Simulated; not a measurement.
**C10H14: a spread of methods and bases**

Aim: run C10H14 under a spread of inputs, and see what each costs and gives.

The runs use an electronic-structure code, Gaussian basis; the settings change from run to run.

### 1 The geometry

An earlier PBE0-D4 in a triple-zeta def2 set relaxation fixed the geometry.

SMILES `CC(C)Cc1ccccc1`, 24 atoms, charge 0, spin multiplicity 1.

Atoms are counted from 1 here; the program's logs count them from 0.

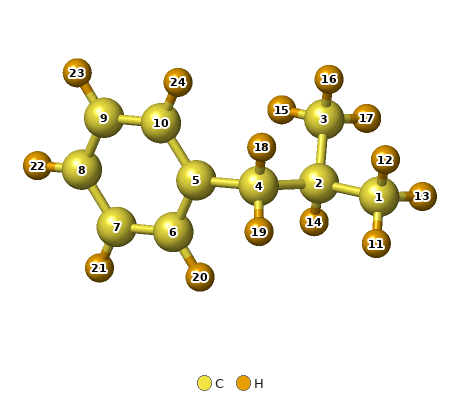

The geometry (carbon yellow, hydrogen amber); atoms are numbered from 1 in the order of the file.

### 2 revPBE/def2-TZVPD

Options: charge -1, multiplicity 2, D3(BJ) with three-body dispersion.

Contents of in.yaml:

```yaml
crystal:
  periodic: [false, false, false]
  atoms:
    - {symbol: C, position_ang: [2.304718, -0.188942, 2.120110]}
    - {symbol: C, position_ang: [1.419497, 0.157733, 0.933229]}
    - {symbol: C, position_ang: [1.061691, 1.635388, 0.931280]}
    - {symbol: C, position_ang: [0.167641, -0.728155, 0.928254]}
    - {symbol: C, position_ang: [-0.692658, -0.553789, -0.287646]}
    - {symbol: C, position_ang: [-0.298770, -1.088733, -1.512023]}
    - {symbol: C, position_ang: [-1.066141, -0.907147, -2.651060]}
    - {symbol: C, position_ang: [-2.248758, -0.183925, -2.586176]}
    - {symbol: C, position_ang: [-2.655150, 0.351029, -1.373856]}
    - {symbol: C, position_ang: [-1.882000, 0.165587, -0.236964]}
    - {symbol: H, position_ang: [2.594847, -1.242928, 2.109041]}
    - {symbol: H, position_ang: [1.780906, 0.002363, 3.062280]}
    - {symbol: H, position_ang: [3.217539, 0.411974, 2.121881]}
    - {symbol: H, position_ang: [1.977406, -0.058185, 0.012928]}
    - {symbol: H, position_ang: [0.447651, 1.899822, 0.068127]}
    - {symbol: H, position_ang: [0.500377, 1.897039, 1.834641]}
    - {symbol: H, position_ang: [1.961405, 2.255248, 0.909347]}
    - {symbol: H, position_ang: [-0.418948, -0.512363, 1.828339]}
    - {symbol: H, position_ang: [0.481911, -1.774856, 1.002953]}
    - {symbol: H, position_ang: [0.622346, -1.660673, -1.570506]}
    - {symbol: H, position_ang: [-0.742813, -1.335427, -3.593289]}
    - {symbol: H, position_ang: [-2.851886, -0.042633, -3.475631]}
    - {symbol: H, position_ang: [-3.579572, 0.914232, -1.310978]}
    - {symbol: H, position_ang: [-2.206336, 0.586738, 0.709321]}
basis:
  gaussian: {orbitals: def2-TZVPD}
total_charge: -1
magnetization: {spin_polarized: true, initial_magnetization: 1}
hamiltonian: {xc: {name: revPBE}, dispersion: d3bjatm}
```

Started as:

```
> dft run in.yaml --threads 4 --pin off --events-out ev --progress --plain --max-ram 66560MiB --backend cuda --devices 0, --max-vram 37GiB
```

Log:

```text
Functional definition: revPBE
  name "revPBE"
  cite "Zhang & Yang, Phys. Rev. Lett. 80, 890 (1998) doi:10.1103/PhysRevLett.80.890"
  cite "Perdew, Burke & Ernzerhof, Phys. Rev. Lett. 77, 3865 (1996) doi:10.1103/PhysRevLett.77.3865"
  parameter kappa = 1.245
  parameter beta = 0.06672455060314922
  exchange = pbe_x(kappa = kappa, mu = beta*pi^2/3)
  correlation = pbe_c(beta = beta)
2454 factors; their error is unknown
mean field evaluation 1: about -10573.4184 eV, gradient 6.9e1 eV
mean field evaluation 2: about -10325.3469 eV, gradient 1.9e2 eV
mean field evaluation 4: about -10594.2614 eV, gradient 2.7e1 eV
mean field evaluation 8: about -10598.4980 eV, gradient 1.0e0 eV
mean field evaluation 16: about -10598.3819 eV, gradient 7.2e-1 eV
mean field evaluation 32: about -10598.3838 eV, gradient 4.7e-3 eV
mean field evaluation 64: about -10598.3686 eV, gradient 8.9e-1 eV
mean field evaluation 96: about -10598.2627 eV, gradient 8.7e-1 eV
a density is far from that of the atoms, so the factors are made again for it
3509 factors; integrals over basis functions are off by at most 1.2e-3 eV
mean field -10598.38365180 eV, -389.4834153612 hartree, gradient 9.1e-6 eV, S^2 0.750699; 0 other end points of the search recorded, 0 dependent functions left out
reference -10598.38373366 eV, -389.4834183697 hartree; 38, 37 occupied and 458, 459 virtual orbitals, 3509 factors
Total energy: -10600.08422083 eV, -389.5459101203 hartree
```

Wall time 28 s (1 × H100 (card shared with other runs) with 4 threads of AMD EPYC 7R13, shared host); peak host memory 1.3 GiB.

⟨S²⟩ 0.751.

### 3 PBE/x2c-TZVPPall

Options: D3(BJ) with three-body dispersion.

in.yaml: that of step 2 with these lines changed.

```diff
@@ -28,5 +28,4 @@
 basis:
-  gaussian: {orbitals: def2-TZVPD}
-total_charge: -1
-magnetization: {spin_polarized: true, initial_magnetization: 1}
-hamiltonian: {xc: {name: revPBE}, dispersion: d3bjatm}
+  gaussian: {orbitals: x2c-TZVPPall}
+hamiltonian: {xc: {name: PBE}, dispersion: d3bjatm}
+output: {forces: true}
```

The command is unchanged.

Log, shortened:

```text
Functional definition: PBE
  name "PBE"
  cite "Perdew, Burke & Ernzerhof, Phys. Rev. Lett. 77, 3865 (1996) doi:10.1103/PhysRevLett.77.3865"
  parent pbe
[...]
2626 factors; their error is unknown
[...]
mean field -10592.29463455 eV, -389.2596481046 hartree, gradient 6.1e-5 eV, S^2 0.000000; 0 other end points of the search recorded, 0 dependent functions left out
[...]
reference -10592.29469527 eV, -389.2596503361 hartree; 37, 37 occupied and 469, 469 virtual orbitals, 2626 factors
Total energy: -10592.97807547 eV, -389.2847640949 hartree
Relativity: scalar
Atom 0 at     2.304718    -0.188942     2.120110 Å, force     0.039223    -0.014674     0.014898 eV/Å
Atom 1 at     1.419497     0.157733     0.933229 Å, force     0.032073     0.015779     0.018194 eV/Å
Atom 2 at     1.061691     1.635388     0.931280 Å, force     0.005028     0.037754    -0.014959 eV/Å
[...]
Atom 14 at     0.447651     1.899822     0.068127 Å, force    -0.122526     0.059400    -0.162097 eV/Å
Atom 15 at     0.500377     1.897039     1.834641 Å, force    -0.108132     0.051652     0.168113 eV/Å
Atom 16 at     1.961405     2.255248     0.909347 Å, force     0.167791     0.124471    -0.002698 eV/Å
Atom 17 at    -0.418948    -0.512363     1.828339 Å, force    -0.109233     0.045727     0.185172 eV/Å
Atom 18 at     0.481911    -1.774856     1.002953 Å, force     0.069341    -0.207920     0.020602 eV/Å
Atom 19 at     0.622346    -1.660673    -1.570506 Å, force     0.197499    -0.122084    -0.008685 eV/Å
Atom 20 at    -0.742813    -1.335427    -3.593289 Å, force     0.069032    -0.092689    -0.203282 eV/Å
Atom 21 at    -2.851886    -0.042633    -3.475631 Å, force    -0.129430     0.029856    -0.191024 eV/Å
Atom 22 at    -3.579572     0.914232    -1.310978 Å, force    -0.199092     0.121676     0.013367 eV/Å
Atom 23 at    -2.206336     0.586738     0.709321 Å, force    -0.066906     0.086337     0.205224 eV/Å
Dipole moment:     0.065954     0.000322     0.032042 e Å
```

Run time: 6 s. Hardware: 1 × H100 (card shared with other runs) with 4 threads of AMD EPYC 7R13, shared host; peak host memory 1.1 GiB.

Largest force 0.257 eV/Å, dipole 0.35 D.

### 4 r2SCANh/def2-TZVPP

This run has coordinates scaled by 1.12.

Contents of in.yaml:

```yaml
crystal:
  periodic: [false, false, false]
  atoms:
    - {symbol: C, position_ang: [2.581284, -0.211615, 2.374523]}
    - {symbol: C, position_ang: [1.589837, 0.176661, 1.045217]}
    - {symbol: C, position_ang: [1.189094, 1.831635, 1.043033]}
    - {symbol: C, position_ang: [0.187758, -0.815533, 1.039644]}
    - {symbol: C, position_ang: [-0.775777, -0.620244, -0.322163]}
    - {symbol: C, position_ang: [-0.334623, -1.219381, -1.693465]}
    - {symbol: C, position_ang: [-1.194078, -1.016004, -2.969187]}
    - {symbol: C, position_ang: [-2.518609, -0.205996, -2.896517]}
    - {symbol: C, position_ang: [-2.973768, 0.393153, -1.538719]}
    - {symbol: C, position_ang: [-2.107840, 0.185457, -0.265400]}
    - {symbol: H, position_ang: [2.906229, -1.392079, 2.362126]}
    - {symbol: H, position_ang: [1.994615, 0.002646, 3.429754]}
    - {symbol: H, position_ang: [3.603643, 0.461411, 2.376507]}
    - {symbol: H, position_ang: [2.214695, -0.065167, 0.014479]}
    - {symbol: H, position_ang: [0.501369, 2.127801, 0.076303]}
    - {symbol: H, position_ang: [0.560423, 2.124684, 2.054798]}
    - {symbol: H, position_ang: [2.196774, 2.525877, 1.018468]}
    - {symbol: H, position_ang: [-0.469222, -0.573847, 2.047739]}
    - {symbol: H, position_ang: [0.539741, -1.987839, 1.123308]}
    - {symbol: H, position_ang: [0.697027, -1.859953, -1.758966]}
    - {symbol: H, position_ang: [-0.831950, -1.495678, -4.024484]}
    - {symbol: H, position_ang: [-3.194113, -0.047749, -3.892707]}
    - {symbol: H, position_ang: [-4.009121, 1.023940, -1.468296]}
    - {symbol: H, position_ang: [-2.471096, 0.657147, 0.794440]}
basis:
  gaussian: {orbitals: def2-TZVPP}
hamiltonian: {xc: {name: r2SCANh}}
```

The command is unchanged.

Log, shortened:

```text
Functional definition: r2SCANh
  name "r2SCANh"
  cite "Bursch, Neugebauer, Ehlert & Grimme, J. Chem. Phys. 156, 134105 (2022) doi:10.1063/5.0086040"
  cite "Furness, Kaplan, Ning, Perdew & Sun, J. Phys. Chem. Lett. 11, 8208 (2020) doi:10.1021/acs.jpclett.0c02405"
  cite "Furness, Kaplan, Ning, Perdew & Sun, J. Phys. Chem. Lett. 11, 9248 (2020) doi:10.1021/acs.jpclett.0c03077"
  parent r2scan
[...]
2626 factors; their error is unknown
[...]
mean field -10587.78890367 eV, -389.0940655487 hartree, gradient 7.8e-5 eV, S^2 0.000000; 0 other end points of the search recorded, 0 dependent functions left out
reference -10587.78892067 eV, -389.0940661734 hartree; 37, 37 occupied and 469, 469 virtual orbitals, 2626 factors
Total energy: -10587.78892067 eV, -389.0940661734 hartree
```

Wall time 5.5 s (1 × H100 (card shared with other runs) with 4 threads of AMD EPYC 7R13, shared host); peak host memory 1.1 GiB.

### 5 HSE06/STO-3G

Set apart from the defaults: charge -1, multiplicity 2, atoms shaken by 0.08 Å, high accuracy.

Contents of in.yaml:

```yaml
crystal:
  periodic: [false, false, false]
  atoms:
    - {symbol: C, position_ang: [2.178262, -0.102410, 2.132256]}
    - {symbol: C, position_ang: [1.433884, 0.133733, 0.906522]}
    - {symbol: C, position_ang: [1.028621, 1.748208, 0.792075]}
    - {symbol: C, position_ang: [0.109588, -0.731042, 0.895633]}
    - {symbol: C, position_ang: [-0.667961, -0.499023, -0.286039]}
    - {symbol: C, position_ang: [-0.369753, -1.086788, -1.528973]}
    - {symbol: C, position_ang: [-1.084641, -1.082360, -2.464476]}
    - {symbol: C, position_ang: [-2.314542, -0.129638, -2.598482]}
    - {symbol: C, position_ang: [-2.727110, 0.373933, -1.416863]}
    - {symbol: C, position_ang: [-1.911485, 0.127174, -0.281168]}
    - {symbol: H, position_ang: [2.464320, -1.181285, 2.377915]}
    - {symbol: H, position_ang: [1.753762, 0.019265, 3.013755]}
    - {symbol: H, position_ang: [3.237102, 0.223133, 2.150635]}
    - {symbol: H, position_ang: [2.018764, -0.078317, 0.036353]}
    - {symbol: H, position_ang: [0.493758, 2.011608, 0.116837]}
    - {symbol: H, position_ang: [0.510454, 1.892774, 1.935434]}
    - {symbol: H, position_ang: [1.894674, 2.384274, 0.982139]}
    - {symbol: H, position_ang: [-0.539669, -0.629469, 1.841436]}
    - {symbol: H, position_ang: [0.465436, -1.818851, 0.861398]}
    - {symbol: H, position_ang: [0.657126, -1.799191, -1.506231]}
    - {symbol: H, position_ang: [-0.865058, -1.349229, -3.699244]}
    - {symbol: H, position_ang: [-2.878916, 0.087111, -3.390482]}
    - {symbol: H, position_ang: [-3.498758, 0.920409, -1.253462]}
    - {symbol: H, position_ang: [-2.056811, 0.572302, 0.708773]}
basis:
  gaussian: {orbitals: STO-3G}
total_charge: -1
magnetization: {spin_polarized: true, initial_magnetization: 1}
hamiltonian: {xc: {name: HSE06}}
accuracy: high
output: {forces: true}
```

Started as:

```
> dft run in.yaml --threads 4 --pin off --events-out ev --progress --plain --max-ram 66560MiB --backend cpu
```

Log:

```text
Functional definition: HSE06
  name "HSE06"
  cite "Heyd, Scuseria & Ernzerhof, J. Chem. Phys. 118, 8207 (2003) doi:10.1063/1.1564060"
  cite "Krukau, Vydrov, Izmaylov & Scuseria, J. Chem. Phys. 125, 224106 (2006) doi:10.1063/1.2404663"
  cite "Heyd & Scuseria, J. Chem. Phys. 120, 7274 (2004) doi:10.1063/1.1668634"
  cite "Ernzerhof & Perdew, J. Chem. Phys. 109, 3313 (1998) doi:10.1063/1.476928"
  cite "Perdew, Burke & Ernzerhof, Phys. Rev. Lett. 77, 3865 (1996) doi:10.1103/PhysRevLett.77.3865"
  parent pbe
  parameter a = 0.25
  parameter omega = 0.11/bohr
  # The whole range is PBE's own exchange, as in plane waves. The composition of these papers is wPBEh.
  exchange = pbe_x - a*pbe_x_sr(omega) + a*exact_x_sr(omega)
  correlation = pbe_c
1550 factors; integrals over basis functions are off by at most 4.0e-9 eV
129 factors; integrals over basis functions are off by at most 5.5e-10 eV
mean field evaluation 1: about -10445.2746 eV, gradient 1.3e1 eV
mean field evaluation 2: about -10444.1380 eV, gradient 1.9e1 eV
mean field evaluation 4: about -10446.5352 eV, gradient 1.7e0 eV
mean field evaluation 8: about -10446.4600 eV, gradient 1.9e-1 eV
mean field evaluation 16: about -10446.4606 eV, gradient 6.4e-4 eV
mean field -10446.46060969 eV, -383.9003465408 hartree, gradient 4.6e-8 eV, S^2 0.764125; 0 other end points of the search recorded, 0 dependent functions left out
the calculation of the forces begins
reference -10446.46061329 eV, -383.9003466729 hartree; 38, 37 occupied and 26, 27 virtual orbitals, 1550 factors
Total energy: -10446.46061329 eV, -383.9003466729 hartree
Atom 0 at     2.178262    -0.102410     2.132256 Å, force     7.061459    -4.583429    -1.042922 eV/Å
Atom 1 at     1.433884     0.133733     0.906522 Å, force    -3.348052     3.631369    -0.991486 eV/Å
Atom 2 at     1.028621     1.748208     0.792075 Å, force     7.664957    -6.237276    17.276930 eV/Å
Atom 3 at     0.109588    -0.731042     0.895633 Å, force     0.880927    -2.157756     1.782446 eV/Å
Atom 4 at    -0.667961    -0.499023    -0.286039 Å, force    -1.184293     0.045545    -1.478059 eV/Å
Atom 5 at    -0.369753    -1.086788    -1.528973 Å, force    15.139709    -4.585143    13.289686 eV/Å
Atom 6 at    -1.084641    -1.082360    -2.464476 Å, force   -12.520219     2.309566   -22.081026 eV/Å
Atom 7 at    -2.314542    -0.129638    -2.598482 Å, force     3.813692    -2.862752     2.831608 eV/Å
Atom 8 at    -2.727110     0.373933    -1.416863 Å, force     7.181588    -3.644235     3.777251 eV/Å
Atom 9 at    -1.911485     0.127174    -0.281168 Å, force    -1.841478     2.039657     0.829773 eV/Å
Atom 10 at     2.464320    -1.181285     2.377915 Å, force    -1.017959     0.324249    -1.790906 eV/Å
Atom 11 at     1.753762     0.019265     3.013755 Å, force    -3.196551     2.678628     5.092337 eV/Å
Atom 12 at     3.237102     0.223133     2.150635 Å, force    -0.661171     1.382655     0.003524 eV/Å
Atom 13 at     2.018764    -0.078317     0.036353 Å, force     0.680382    -0.675257    -1.106915 eV/Å
Atom 14 at     0.493758     2.011608     0.116837 Å, force    -8.479800     3.742176   -10.662986 eV/Å
Atom 15 at     0.510454     1.892774     1.935434 Å, force     0.843979    -0.196128    -4.448527 eV/Å
Atom 16 at     1.894674     2.384274     0.982139 Å, force     0.566372     0.011408    -1.001692 eV/Å
Atom 17 at    -0.539669    -0.629469     1.841436 Å, force     1.472005     0.304803    -1.187384 eV/Å
Atom 18 at     0.465436    -1.818851     0.861398 Å, force    -0.093524     1.182618     0.581406 eV/Å
Atom 19 at     0.657126    -1.799191    -1.506231 Å, force    -3.052328     2.349723    -0.353792 eV/Å
Atom 20 at    -0.865058    -1.349229    -3.699244 Å, force     0.124626    -0.166888     4.791282 eV/Å
Atom 21 at    -2.878916     0.087111    -3.390482 Å, force    -2.117613     0.207626    -4.706332 eV/Å
Atom 22 at    -3.498758     0.920409    -1.253462 Å, force    -6.627888     4.556436     0.780348 eV/Å
Atom 23 at    -2.056811     0.572302     0.708773 Å, force    -1.288822     0.342403    -0.184566 eV/Å
Dipole moment:     0.990202     0.198276     0.916890 e Å
```

Wall time 8 s (4 threads of AMD EPYC 7R13, shared host); peak memory 0.55 GiB.

Largest force 25.488 eV/Å, ⟨S²⟩ 0.764.

### 6 CAM-B3LYP/cc-pVDZ

This run has a grid of angular degree 23, D4 dispersion, the search for lower states set to light.

Contents of in.yaml:

```yaml
crystal:
  periodic: [false, false, false]
  atoms:
    - {symbol: C, position_ang: [2.304718, -0.188942, 2.120110]}
    - {symbol: C, position_ang: [1.419497, 0.157733, 0.933229]}
    - {symbol: C, position_ang: [1.061691, 1.635388, 0.931280]}
    - {symbol: C, position_ang: [0.167641, -0.728155, 0.928254]}
    - {symbol: C, position_ang: [-0.692658, -0.553789, -0.287646]}
    - {symbol: C, position_ang: [-0.298770, -1.088733, -1.512023]}
    - {symbol: C, position_ang: [-1.066141, -0.907147, -2.651060]}
    - {symbol: C, position_ang: [-2.248758, -0.183925, -2.586176]}
    - {symbol: C, position_ang: [-2.655150, 0.351029, -1.373856]}
    - {symbol: C, position_ang: [-1.882000, 0.165587, -0.236964]}
    - {symbol: H, position_ang: [2.594847, -1.242928, 2.109041]}
    - {symbol: H, position_ang: [1.780906, 0.002363, 3.062280]}
    - {symbol: H, position_ang: [3.217539, 0.411974, 2.121881]}
    - {symbol: H, position_ang: [1.977406, -0.058185, 0.012928]}
    - {symbol: H, position_ang: [0.447651, 1.899822, 0.068127]}
    - {symbol: H, position_ang: [0.500377, 1.897039, 1.834641]}
    - {symbol: H, position_ang: [1.961405, 2.255248, 0.909347]}
    - {symbol: H, position_ang: [-0.418948, -0.512363, 1.828339]}
    - {symbol: H, position_ang: [0.481911, -1.774856, 1.002953]}
    - {symbol: H, position_ang: [0.622346, -1.660673, -1.570506]}
    - {symbol: H, position_ang: [-0.742813, -1.335427, -3.593289]}
    - {symbol: H, position_ang: [-2.851886, -0.042633, -3.475631]}
    - {symbol: H, position_ang: [-3.579572, 0.914232, -1.310978]}
    - {symbol: H, position_ang: [-2.206336, 0.586738, 0.709321]}
basis:
  gaussian: {orbitals: cc-pVDZ, final_grid: {core_spheres: 8, valence_spheres: 7, degree: 23}}
hamiltonian: {xc: {name: CAM-B3LYP}, dispersion: d4}
scf: {lower_state_search: light}
output: {forces: true}
```

Same command.

Log, shortened:

```text
Functional definition: CAM-B3LYP
  name "CAM-B3LYP"
  cite "Yanai, Tew & Handy, Chem. Phys. Lett. 393, 51 (2004) doi:10.1016/j.cplett.2004.06.011"
  cite "Iikura, Tsuneda, Yanai & Hirao, J. Chem. Phys. 115, 3540 (2001) doi:10.1063/1.1383587"
  cite "Becke, Phys. Rev. A 38, 3098 (1988) doi:10.1103/PhysRevA.38.3098"
  cite "Lee, Yang & Parr, Phys. Rev. B 37, 785 (1988) doi:10.1103/PhysRevB.37.785"
  cite "Vosko, Wilk & Nusair, Can. J. Phys. 58, 1200 (1980) doi:10.1139/p80-159"
[...]
  # Exact exchange under (alpha + beta erf(omega r))/r, Becke's under what is left of 1/r.
[...]
1918 factors; integrals over basis functions are off by at most 1.1e-3 eV
749 factors; integrals over basis functions are off by at most 7.2e-6 eV
[...]
mean field -10592.80258120 eV, -389.2783147995 hartree, gradient 4.6e-5 eV, S^2 0.000000; 0 other end points of the search recorded, 0 dependent functions left out
[...]
Atom 14 at     0.447651     1.899822     0.068127 Å, force    -0.144492     0.075428    -0.206616 eV/Å
Atom 15 at     0.500377     1.897039     1.834641 Å, force    -0.140956     0.076382     0.226866 eV/Å
Atom 16 at     1.961405     2.255248     0.909347 Å, force     0.224225     0.163174    -0.005899 eV/Å
Atom 17 at    -0.418948    -0.512363     1.828339 Å, force    -0.131215     0.036706     0.199043 eV/Å
Atom 18 at     0.481911    -1.774856     1.002953 Å, force     0.062218    -0.228079     0.020453 eV/Å
Atom 19 at     0.622346    -1.660673    -1.570506 Å, force     0.218313    -0.137834    -0.015217 eV/Å
Atom 20 at    -0.742813    -1.335427    -3.593289 Å, force     0.082039    -0.106747    -0.234947 eV/Å
Atom 21 at    -2.851886    -0.042633    -3.475631 Å, force    -0.152864     0.037014    -0.224110 eV/Å
Atom 22 at    -3.579572     0.914232    -1.310978 Å, force    -0.230395     0.141489     0.017150 eV/Å
Atom 23 at    -2.206336     0.586738     0.709321 Å, force    -0.077325     0.100954     0.224133 eV/Å
Dipole moment:     0.054784     0.001578     0.024110 e Å
```

Wall time 5.5 s (4 threads of AMD EPYC 7R13, shared host); peak memory 0.9 GiB.

Largest force 0.278 eV/Å, dipole 0.29 D.

### 7 r2SCANh/def2-TZVP

This run has atoms shaken by 0.03 Å, D3(BJ) with three-body dispersion.

Contents of in.yaml:

```yaml
crystal:
  periodic: [false, false, false]
  atoms:
    - {symbol: C, position_ang: [2.289589, -0.237351, 2.106774]}
    - {symbol: C, position_ang: [1.429196, 0.155536, 0.963185]}
    - {symbol: C, position_ang: [1.078292, 1.631893, 0.914435]}
    - {symbol: C, position_ang: [0.195511, -0.727521, 0.938742]}
    - {symbol: C, position_ang: [-0.679370, -0.528248, -0.332762]}
    - {symbol: C, position_ang: [-0.320791, -1.148567, -1.517356]}
    - {symbol: C, position_ang: [-1.121769, -0.895139, -2.654320]}
    - {symbol: C, position_ang: [-2.226918, -0.156464, -2.596454]}
    - {symbol: C, position_ang: [-2.655277, 0.341710, -1.415471]}
    - {symbol: C, position_ang: [-1.893923, 0.118359, -0.266285]}
    - {symbol: H, position_ang: [2.588531, -1.241510, 2.066930]}
    - {symbol: H, position_ang: [1.787424, 0.008679, 3.000475]}
    - {symbol: H, position_ang: [3.170049, 0.411853, 2.128574]}
    - {symbol: H, position_ang: [1.977367, -0.055089, -0.011816]}
    - {symbol: H, position_ang: [0.435106, 1.911715, 0.065905]}
    - {symbol: H, position_ang: [0.484265, 1.928138, 1.835568]}
    - {symbol: H, position_ang: [1.968002, 2.222124, 0.913422]}
    - {symbol: H, position_ang: [-0.400753, -0.482827, 1.847528]}
    - {symbol: H, position_ang: [0.458620, -1.768021, 1.001873]}
    - {symbol: H, position_ang: [0.613332, -1.675459, -1.612787]}
    - {symbol: H, position_ang: [-0.763953, -1.332020, -3.606006]}
    - {symbol: H, position_ang: [-2.865985, -0.027877, -3.466231]}
    - {symbol: H, position_ang: [-3.616666, 0.866515, -1.312677]}
    - {symbol: H, position_ang: [-2.173514, 0.565363, 0.719118]}
basis:
  gaussian: {orbitals: def2-TZVP}
hamiltonian: {xc: {name: r2SCANh}, dispersion: d3bjatm}
```

Started as:

```
> dft run in.yaml --threads 4 --pin off --events-out ev --progress --plain --max-ram 66560MiB --backend cuda --devices 0, --max-vram 37GiB
```

Log, shortened:

```text
Functional definition: r2SCANh
  name "r2SCANh"
  cite "Bursch, Neugebauer, Ehlert & Grimme, J. Chem. Phys. 156, 134105 (2022) doi:10.1063/5.0086040"
  cite "Furness, Kaplan, Ning, Perdew & Sun, J. Phys. Chem. Lett. 11, 8208 (2020) doi:10.1021/acs.jpclett.0c02405"
  cite "Furness, Kaplan, Ning, Perdew & Sun, J. Phys. Chem. Lett. 11, 9248 (2020) doi:10.1021/acs.jpclett.0c03077"
  parent r2scan
[...]
2416 factors; their error is unknown
[...]
mean field -10595.24556721 eV, -389.3680928796 hartree, gradient 1.7e-5 eV, S^2 0.000000; 0 other end points of the search recorded, 0 dependent functions left out
reference -10595.24558229 eV, -389.3680934338 hartree; 37, 37 occupied and 357, 357 virtual orbitals, 2416 factors
Total energy: -10595.46114512 eV, -389.3760152215 hartree
```

Run time: 5.5 s. Hardware: 1 × H100 (card shared with other runs) with 4 threads of AMD EPYC 7R13, shared host; peak host memory 0.94 GiB.

(Part 1 of 2 ends here.)
